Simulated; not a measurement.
# Band structure of CsSnBr₃ under strain

CsSnBr₃, cubic, space group Pm3̄m (No. 221), with a = 5.839 Å. Calculated with the PBE functional (a plane-wave cutoff of 420 eV and 4 × 4 × 4 k-points). Changes of the cell edges count from the unstrained cell. Each panel has its zero at its own valence-band top.

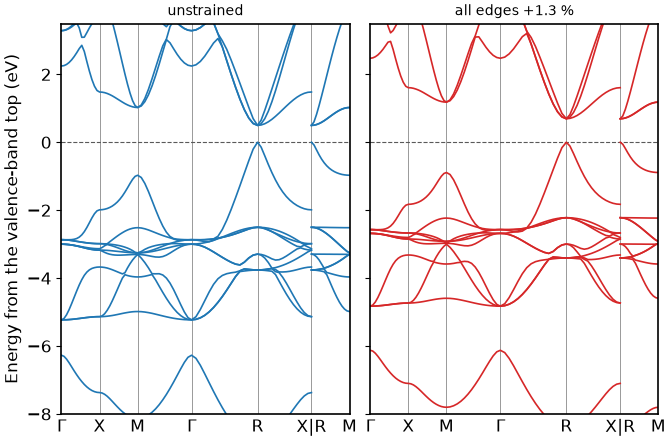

| cell | gap on the path (eV) | smallest vertical gap (eV) | valence top | conduction bottom |
| --- | --- | --- | --- | --- |
| unstrained | 0.50 | 0.50 | R | R |
| all edges +1.3 % | 0.69 | 0.69 | R | R |

The gap on this path is largest at all edges +1.3 %, 0.69 eV, and smallest in the unstrained cell, 0.50 eV. The run leaves out spin–orbit coupling, which for Sn splits and shifts bands noticeably.

Measured cost of the runs behind these results (SCF, bands and DOS, PBE, CsSnBr3, 5 atoms, k-mesh 4×4×4, cutoff 420 eV, dense mesh 8×8×8): 2 runs, 17 to 19 s each, on 2 threads of Arm Neoverse V2, shared host.
